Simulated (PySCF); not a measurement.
# methylcyclopropane (C4H8): NMR shifts, electronic excitations and K edges in gas and solvents

Aim: compute the NMR shifts, electronic excitations and K edges of methylcyclopropane (C4H8) (`CC1CC1`), and see what a dielectric continuum does where one was used.

Programs: PySCF 2.14.0, with density-fitted response routines of our own. Each step states its level of theory. These are calculated values for one molecule, in the gas phase or a continuum, unless marked as measured. Atoms are numbered from 0 throughout.

**Experimental background.**

Pretsch, Buehlmann, Badertscher, Structure Determination of Organic Compounds, 4th ed. (2009) reports, for a solution: 13C shift of C1 against TMS 4.9 ppm; 13C shift of C2, C3 against TMS 5.6 ppm.

From NIST CCCBDB Release 22 (SRD 101), experimental dipoles, for the gas: dipole moment 0.139 D.

The runs below are set against these values where they give the same quantity.

## (1) The molecule as given

12 atoms, charge 0, multiplicity 1; geometry from: GFN2-xTB. The atoms were then displaced at random by about 0.01 Å, so the start is not that level's minimum.

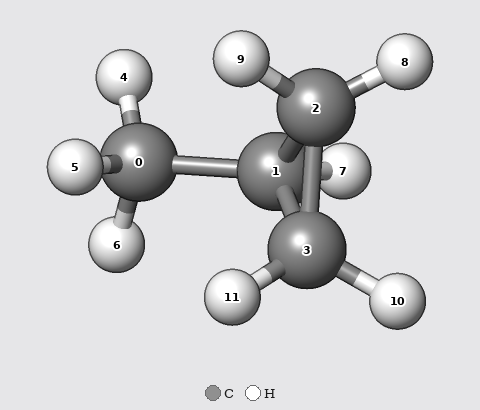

The starting geometry (carbon grey, hydrogen white), atoms numbered.

## (2) Optimising the geometry at PBE0-D3(BJ)/def2-SVP

What the job is given:

```
{"job": {"xc": "PBE0", "basis": "def2-SVP", "d3": "d3bj", "grid": 1, "shake": 0.01, "kind": "geom"}, "charge": 0, "multiplicity": 1}
C      1.484540     0.099160     0.113690
C      0.115570    -0.198220    -0.499240
C     -1.005670    -0.715800     0.360070
C     -1.028180     0.676830    -0.196640
H      2.076570    -0.778760     0.158710
H      1.339450     0.532240     1.110230
H      2.002220     0.857990    -0.495480
H      0.199280    -0.591280    -1.506350
H     -1.648630    -1.461990    -0.010980
H     -0.796630    -0.823550     1.435680
H     -1.783130     0.870820    -0.969860
H     -0.915700     1.504270     0.491130
```

Run with:

```
> OMP_NUM_THREADS=1 python probes_run.py task.json out
```

One launch serves the whole session: the jobs run in the order shown.

Standard output:

```text
step   0  E = -156.90832043  max force = 0.031764
step   1  E = -156.91240055  max force = 0.006652
step   2  E = -156.91256128  max force = 0.001288
step   3  E = -156.91256933  max force = 0.000515
step   4  E = -156.91257063  max force = 0.000290
optimisation converged
```

It took 12 s on 1 thread of Intel Xeon Platinum 8488C, shared host; peak memory 0.4 GiB.

Along the way:

```
step  energy from step 0 (eV)  largest force component (eV/Å)
   0                   0.0000                          1.6334
   1                  -0.1110                          0.3421
   2                  -0.1154                          0.0662
   3                  -0.1156                          0.0265
   4                  -0.1157                          0.0149
```

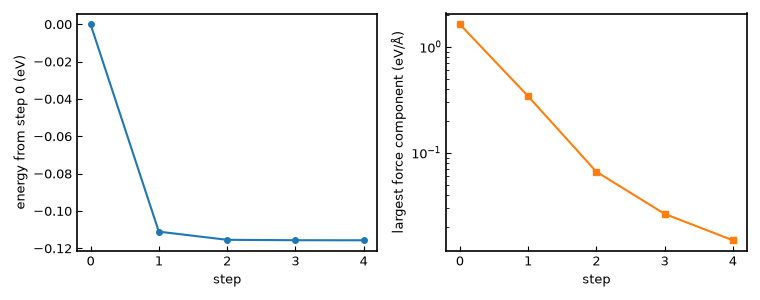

Energy and force, step by step.

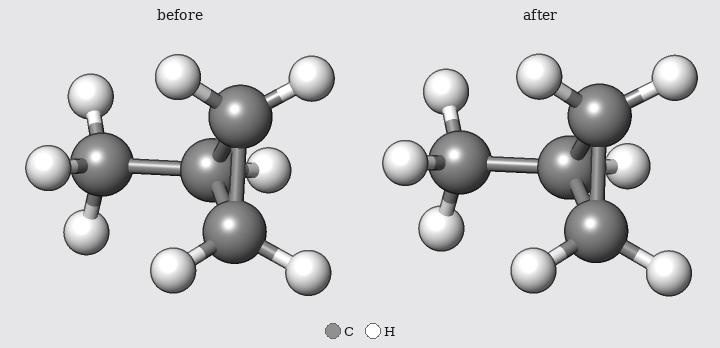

The geometry before (left) and after (right).

Distances of close pairs at the start and the end, largest changes first:

```
  bond  before (Å)  after (Å)  change (Å)
 C0–H4       1.060      1.101      +0.042
 C2–H8       1.053      1.093      +0.040
 C1–C3       1.472      1.500      +0.029
 C0–C1       1.529      1.505      -0.024
C3–H11       1.082      1.094      +0.012
 C1–H7       1.084      1.096      +0.012
 C2–H9       1.101      1.094      -0.007
 C0–H5       1.096      1.102      +0.005
```

The final coordinates are the input of the step that follows.

```
                         at the end point                 value
  point group (found at 0.08 Å tolerance)                    Cs
rotational constants (GHz, main isotopes)  15.672, 6.348, 5.580
                        dipole moment (D)                  0.14
```

## (3) Shielding tensors: PBE0/pcSseg-1 in acetone

What the job is given:

```
{"job": {"kind": "nmr", "xc": "PBE0", "basis": "pcSseg-1", "solvent": "acetone", "pop": true}, "charge": 0, "multiplicity": 1}
C      1.681988     0.000081     0.163889
C      0.349861    -0.307915    -0.464868
C     -0.789242    -0.816105     0.369027
C     -0.838188     0.570895    -0.204632
H      2.309699    -0.901725     0.239464
H      1.553368     0.401021     1.181927
H      2.239121     0.749884    -0.420419
H      0.412533    -0.724351    -1.476801
H     -1.449353    -1.578627    -0.052168
H     -0.622902    -0.917812     1.445924
H     -1.532284     0.770867    -1.025338
H     -0.706005     1.412968     0.481636
```

Level: GIAO PBE0/pcSseg-1 NMR shielding, non-relativistic, IEF-PCM acetone.

Standard output:

```text
coarse grid: 9304 points
cycle   1  E = -156.9417205993  dE =  3.513e-01  |g| = 3.263e-01  |ddm| = 2.831e+00
cycle   2  E = -156.9370678459  dE =  4.653e-03  |g| = 3.663e-01  |ddm| = 5.843e-01
cycle   3  E = -156.9722600354  dE = -3.519e-02  |g| = 2.115e-02  |ddm| = 3.147e-01
cycle   4  E = -156.9723227693  dE = -6.273e-05  |g| = 1.194e-02  |ddm| = 2.446e-02
cycle   5  E = -156.9723538631  dE = -3.109e-05  |g| = 2.719e-03  |ddm| = 9.764e-03
cycle   6  E = -156.9723555456  dE = -1.683e-06  |g| = 2.713e-04  |ddm| = 2.006e-03
final grid: 87808 points
cycle   7  E = -156.9969127345  dE = -2.556e-05  |g| = 7.133e-03  |ddm| = 2.301e-02
cycle   8  E = -156.9969085569  dE =  4.178e-06  |g| = 8.295e-03  |ddm| = 1.281e-02
cycle   9  E = -156.9969262292  dE = -1.767e-05  |g| = 3.067e-04  |ddm| = 6.748e-03
cycle  10  E = -156.9969262461  dE = -1.690e-08  |g| = 1.409e-04  |ddm| = 3.284e-04
cycle  11  E = -156.9969262506  dE = -4.529e-09  |g| = 1.953e-05  |ddm| = 1.050e-04
cycle  12  E = -156.9969262507  dE = -8.072e-11  |g| = 4.667e-06  |ddm| = 2.066e-05
converged SCF energy = -156.9969262507

GIAO shielding tensors (ppm)
atom      isotropic    diamagn.    paramagn.     s11        s22        s33       span
  0 C      164.149     245.519     -81.370    145.984    158.213    188.250     42.266
  1 C      178.417     250.531     -72.115    150.037    165.427    219.785     69.748
  2 C      178.297     252.196     -73.899    147.819    173.245    213.827     66.008
  3 C      178.512     251.469     -72.957    148.208    173.340    213.987     65.779
  4 H       29.720      28.365       1.356     25.083     27.092     36.986     11.904
  5 H       31.191      29.709       1.482     26.807     29.214     37.551     10.744
  6 H       29.717      28.590       1.126     25.053     27.118     36.978     11.925
  7 H       30.655      31.207      -0.552     23.583     28.022     40.360     16.777
  8 H       30.806      30.493       0.313     25.046     26.544     40.828     15.782
  9 H       31.266      31.049       0.216     25.655     28.394     39.748     14.093
 10 H       30.806      30.502       0.304     25.042     26.546     40.831     15.789
 11 H       31.266      31.061       0.206     25.657     28.387     39.755     14.098
```

Run time: 6.5 s. Hardware: 1 thread of Intel Xeon Platinum 8488C, shared host; peak memory 0.56 GiB.

The references, computed at this level on geometries of the same kind, shield at (ppm): 1H TMS 31.24, 13C TMS 185.4. Their shielding less the atom's gives the shift. The references are single molecules in the same continuum. Atoms listed in one row are averaged.

```
     atoms                               environment  σ (ppm)  δ (ppm)  measured
        C0                             methyl carbon    164.1     21.3         –
    C2, C3                three-membered-ring carbon    178.4      7.0       5.6
        C1                three-membered-ring carbon    178.4      7.0       4.9
H4, H5, H6               hydrogen on a methyl carbon    30.21     1.03         –
        H7  hydrogen on a three-membered-ring carbon    30.65     0.59         –
   H8, H10  hydrogen on a three-membered-ring carbon    30.81     0.44         –
   H9, H11  hydrogen on a three-membered-ring carbon    31.27    -0.03         –
```

Measured data from: solution, not stated per compound (mostly CDCl3 or CCl4); Pretsch, Buehlmann, Badertscher, Structure Determination of Organic Compounds, 4th ed. (2009), against TMS.

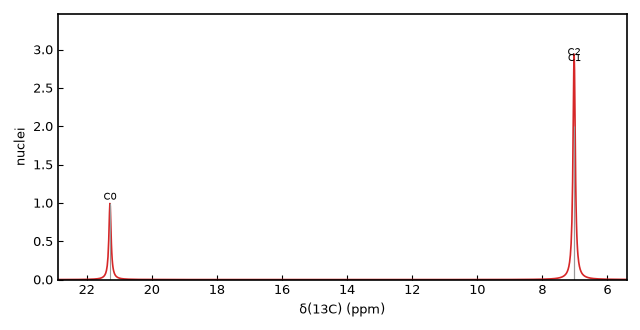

13C lines at the computed shifts, without couplings. Lines are broadened to a width of 0.08 ppm (Lorentzian).

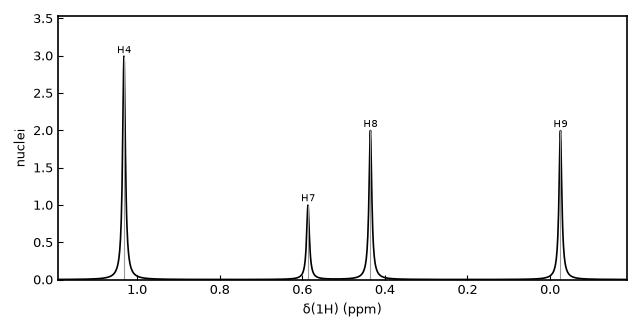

1H lines at the computed shifts, without couplings. Lines are broadened to a width of 0.01 ppm (Lorentzian).

Charges from the same density, by scheme (e):

```
 atoms  Mulliken    IAO  Hirshfeld  ESP fit
    C0     -0.22  -0.41      -0.11    -0.64
    C1     -0.34  -0.12      -0.04     0.14
C2, C3     -0.23  -0.30      -0.10    -0.37
```

ESP fit charges:

```
atom  value (e)
  C0      -0.64
  C1       0.14
  C2      -0.37
  C3      -0.36
  H4       0.16
  H5       0.21
  H6       0.16
  H7       0.10
  H8       0.15
  H9       0.16
 H10       0.14
 H11       0.16
```

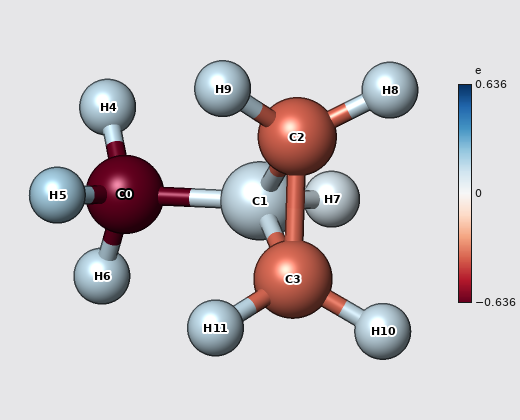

ESP fit charges, as colours on the atoms.

Mayer bond orders: C0–C1 1.04, C1–C2 0.95, C2–C3 0.97, C3–C1 0.95.

Ring of atoms C1, C2, C3: NICS(0) -44.4, NICS(1) -8.8, NICS(1)zz -23.0 ppm (means of both faces).

In rings of three or four atoms NICS is ruled by the nearby σ bonds, so it says little on aromaticity.

## (4) Nuclear shieldings: PBE0/pcSseg-1 in chloroform

The job, as its differences from that of step 3:

```diff
@@ -1,2 +1,2 @@
-{"job": {"kind": "nmr", "xc": "PBE0", "basis": "pcSseg-1", "solvent": "acetone", "pop": true}, "charge": 0, "multiplicity": 1}
+{"job": {"kind": "nmr", "xc": "PBE0", "basis": "pcSseg-1", "solvent": "chloroform", "pop": false}, "charge": 0, "multiplicity": 1}
 C      1.681988     0.000081     0.163889
```

With the program's defaults for keys left out, this is: GIAO PBE0/pcSseg-1 NMR shielding, non-relativistic, IEF-PCM chloroform.

Standard output:

```text
coarse grid: 9304 points
cycle   1  E = -156.9409630851  dE =  3.520e-01  |g| = 3.278e-01  |ddm| = 2.831e+00
cycle   2  E = -156.9358299920  dE =  5.133e-03  |g| = 3.703e-01  |ddm| = 5.910e-01
cycle   3  E = -156.9718115391  dE = -3.598e-02  |g| = 2.189e-02  |ddm| = 3.206e-01
cycle   4  E = -156.9718793319  dE = -6.779e-05  |g| = 1.225e-02  |ddm| = 2.557e-02
cycle   5  E = -156.9719120446  dE = -3.271e-05  |g| = 2.806e-03  |ddm| = 1.015e-02
cycle   6  E = -156.9719138319  dE = -1.787e-06  |g| = 3.172e-04  |ddm| = 2.153e-03
final grid: 87808 points
cycle   7  E = -156.9964759522  dE = -2.547e-05  |g| = 7.158e-03  |ddm| = 2.303e-02
cycle   8  E = -156.9964715378  dE =  4.414e-06  |g| = 8.369e-03  |ddm| = 1.291e-02
cycle   9  E = -156.9964895213  dE = -1.798e-05  |g| = 3.175e-04  |ddm| = 6.855e-03
cycle  10  E = -156.9964895397  dE = -1.836e-08  |g| = 1.421e-04  |ddm| = 3.418e-04
cycle  11  E = -156.9964895443  dE = -4.587e-09  |g| = 2.068e-05  |ddm| = 1.072e-04
cycle  12  E = -156.9964895444  dE = -8.964e-11  |g| = 5.288e-06  |ddm| = 2.253e-05
converged SCF energy = -156.9964895444

GIAO shielding tensors (ppm)
atom      isotropic    diamagn.    paramagn.     s11        s22        s33       span
  0 C      163.903     245.416     -81.513    145.645    158.041    188.023     42.378
  1 C      178.255     250.532     -72.277    149.940    165.297    219.529     69.589
  2 C      177.991     252.078     -74.087    147.441    173.029    213.503     66.062
  3 C      178.207     251.339     -73.131    147.834    173.126    213.663     65.829
  4 H       29.718      28.358       1.361     25.095     27.092     36.967     11.872
  5 H       31.226      29.732       1.495     26.864     29.246     37.569     10.705
  6 H       29.715      28.583       1.131     25.066     27.118     36.959     11.893
  7 H       30.682      31.227      -0.545     23.618     28.071     40.358     16.740
  8 H       30.815      30.503       0.313     25.064     26.585     40.797     15.733
  9 H       31.286      31.059       0.227     25.684     28.444     39.729     14.045
 10 H       30.816      30.509       0.307     25.061     26.588     40.800     15.739
 11 H       31.286      31.067       0.219     25.685     28.437     39.735     14.050
```

Run time: 5.9 s. Hardware: 1 thread of Intel Xeon Platinum 8488C, shared host; peak memory 0.56 GiB.

This run: δ C0 21.3, C2 7.1, C1 6.9, H4 1.03, H7 0.56 ppm (means over like atoms).

## (5) NMR shieldings: WP04/pcSseg-1 in chloroform

The job, as its differences from that of step 4:

```diff
@@ -1,2 +1,2 @@
-{"job": {"kind": "nmr", "xc": "PBE0", "basis": "pcSseg-1", "solvent": "chloroform", "pop": false}, "charge": 0, "multiplicity": 1}
+{"job": {"kind": "nmr", "xc": "WP04", "basis": "pcSseg-1", "solvent": "chloroform", "pop": false}, "charge": 0, "multiplicity": 1}
 C      1.681988     0.000081     0.163889
```

With the program's defaults for keys left out, this is: GIAO WP04/pcSseg-1 NMR shielding, non-relativistic, IEF-PCM chloroform.

Standard output:

```text
coarse grid: 9304 points
cycle   1  E = -161.2679917906  dE =  2.606e-01  |g| = 5.601e-01  |ddm| = 2.926e+00
cycle   2  E = -161.2190364646  dE =  4.896e-02  |g| = 7.085e-01  |ddm| = 1.031e+00
cycle   3  E = -161.3535620667  dE = -1.345e-01  |g| = 4.113e-02  |ddm| = 6.239e-01
cycle   4  E = -161.3538351844  dE = -2.731e-04  |g| = 2.048e-02  |ddm| = 4.787e-02
cycle   5  E = -161.3539276765  dE = -9.249e-05  |g| = 4.627e-03  |ddm| = 1.580e-02
cycle   6  E = -161.3539324327  dE = -4.756e-06  |g| = 9.271e-04  |ddm| = 3.915e-03
final grid: 87808 points
cycle   7  E = -161.3917716619  dE = -4.505e-05  |g| = 7.580e-03  |ddm| = 2.870e-02
cycle   8  E = -161.3917625486  dE =  9.113e-06  |g| = 9.681e-03  |ddm| = 1.357e-02
cycle   9  E = -161.3917867422  dE = -2.419e-05  |g| = 3.030e-04  |ddm| = 7.672e-03
cycle  10  E = -161.3917867543  dE = -1.216e-08  |g| = 1.968e-04  |ddm| = 3.881e-04
cycle  11  E = -161.3917867632  dE = -8.812e-09  |g| = 2.861e-05  |ddm| = 1.402e-04
cycle  12  E = -161.3917867633  dE = -1.757e-10  |g| = 6.364e-06  |ddm| = 2.702e-05
converged SCF energy = -161.3917867633

GIAO shielding tensors (ppm)
atom      isotropic    diamagn.    paramagn.     s11        s22        s33       span
  0 C      151.073     246.448     -95.375    134.830    144.654    173.736     38.905
  1 C      163.519     252.129     -88.610    133.539    150.758    206.261     72.722
  2 C      164.863     253.688     -88.825    134.108    158.860    201.621     67.513
  3 C      165.063     253.057     -87.994    134.450    158.954    201.784     67.334
  4 H       30.086      28.692       1.395     25.900     27.646     36.714     10.814
  5 H       31.420      30.828       0.592     27.350     29.620     37.289      9.939
  6 H       30.083      29.060       1.023     25.871     27.670     36.707     10.836
  7 H       31.001      31.913      -0.911     24.482     28.735     39.787     15.304
  8 H       31.124      30.907       0.216     25.785     27.428     40.158     14.372
  9 H       31.496      31.908      -0.412     26.227     29.060     39.201     12.974
 10 H       31.125      31.015       0.109     25.782     27.430     40.162     14.380
 11 H       31.496      32.035      -0.539     26.228     29.055     39.205     12.977
```

Run time: 5.8 s. Hardware: 1 thread of Intel Xeon Platinum 8488C, shared host; peak memory 0.56 GiB.

This run: δ C0 22.0, C1 9.6, C2 8.2, H4 1.02, H7 0.55 ppm (means over like atoms).

## (6) Shielding tensors: wB97X-D/pcSseg-1 in chloroform

The job, as its differences from that of step 5:

```diff
@@ -1,2 +1,2 @@
-{"job": {"kind": "nmr", "xc": "WP04", "basis": "pcSseg-1", "solvent": "chloroform", "pop": false}, "charge": 0, "multiplicity": 1}
+{"job": {"kind": "nmr", "xc": "wB97X-D", "basis": "pcSseg-1", "solvent": "chloroform", "pop": false}, "charge": 0, "multiplicity": 1}
 C      1.681988     0.000081     0.163889
```

Level: GIAO wB97X-D/pcSseg-1 NMR shielding, non-relativistic, IEF-PCM chloroform.

Standard output:

```text
coarse grid: 9304 points
cycle   1  E = -157.0997845930  dE =  5.280e-01  |g| = 2.041e-01  |ddm| = 2.809e+00
cycle   2  E = -157.1088628736  dE = -9.078e-03  |g| = 1.257e-01  |ddm| = 2.603e-01
cycle   3  E = -157.1127424302  dE = -3.880e-03  |g| = 2.311e-02  |ddm| = 1.030e-01
cycle   4  E = -157.1128870249  dE = -1.446e-04  |g| = 4.880e-03  |ddm| = 2.387e-02
cycle   5  E = -157.1128922783  dE = -5.253e-06  |g| = 1.439e-03  |ddm| = 4.584e-03
final grid: 87808 points
cycle   6  E = -157.1402751562  dE = -1.446e-04  |g| = 3.845e-03  |ddm| = 3.617e-02
cycle   7  E = -157.1402782766  dE = -3.120e-06  |g| = 2.664e-03  |ddm| = 8.311e-03
cycle   8  E = -157.1402799023  dE = -1.626e-06  |g| = 4.061e-04  |ddm| = 2.051e-03
cycle   9  E = -157.1402799692  dE = -6.692e-08  |g| = 7.200e-05  |ddm| = 1.017e-03
cycle  10  E = -157.1402799710  dE = -1.723e-09  |g| = 2.802e-05  |ddm| = 1.584e-04
cycle  11  E = -157.1402799712  dE = -2.387e-10  |g| = 6.629e-06  |ddm| = 5.206e-05
converged SCF energy = -157.1402799712

GIAO shielding tensors (ppm)
atom      isotropic    diamagn.    paramagn.     s11        s22        s33       span
  0 C      164.174     245.258     -81.084    146.224    158.862    187.436     41.212
  1 C      178.685     250.995     -72.310    150.700    165.855    219.501     68.801
  2 C      178.139     252.373     -74.234    147.830    172.899    213.687     65.856
  3 C      178.354     251.642     -73.288    148.217    173.001    213.844     65.627
  4 H       29.855      28.458       1.397     25.239     27.248     37.079     11.840
  5 H       31.319      29.908       1.411     26.918     29.375     37.664     10.746
  6 H       29.852      28.697       1.155     25.211     27.276     37.070     11.860
  7 H       30.832      31.341      -0.509     23.836     28.184     40.477     16.641
  8 H       30.933      30.618       0.314     25.220     26.674     40.904     15.684
  9 H       31.375      31.249       0.126     25.786     28.495     39.843     14.057
 10 H       30.934      30.640       0.293     25.217     26.677     40.907     15.691
 11 H       31.375      31.272       0.103     25.788     28.488     39.849     14.061
```

It took 7.3 s on 1 thread of Intel Xeon Platinum 8488C, shared host; peak memory 0.57 GiB.

In short: δ C0 21.1, C2 7.0, C1 6.6, H4 1.02, H7 0.53 ppm (means over like atoms).

[end of part 1 of 2]
